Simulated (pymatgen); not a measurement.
# LaNiO₃: neutron powder diffraction

LaNiO₃ is cubic, space group Pm3̄m (No. 221). The neutron powder pattern was calculated from the crystal structure from 10° to 90° for neutrons of 1.225 Å (kinematic theory, the nuclei alone scatter, the atoms at rest). Lines under 0.5 % of the strongest are left out.

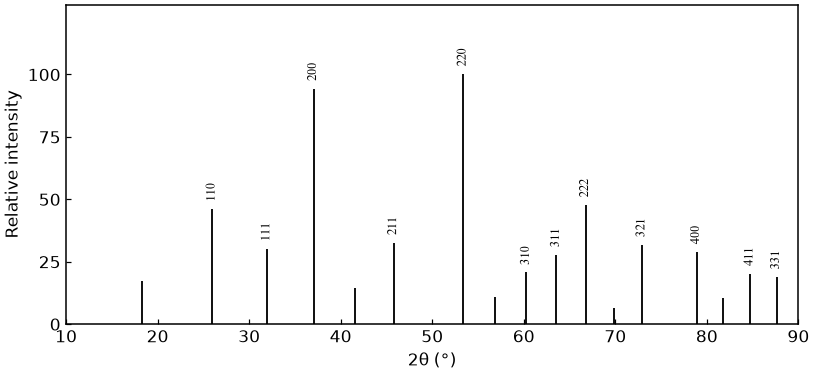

**The line at 45.78° is (211). How long is the edge of the cubic cell?** a = d√6 = 1.575 × 2.449 = 3.86 Å.

**Which spacing of lattice planes gives the strongest line?** d = λ / (2 sin θ) = 1.2250 / (2 × sin 26.690°) = 1.364 Å; the planes are (220).

**Where would the line at 45.78° stand with neutrons of 1.54 Å?** The spacing stays at 1.575 Å, so sin θ = 1.54 / (2 × 1.575) = 0.4889 and 2θ = 58.6°.

Measured cost: 1.8 s on 1 thread of AMD EPYC 9R45 (Zen 5), shared host (pymatgen, neutron powder pattern, LaNiO3).
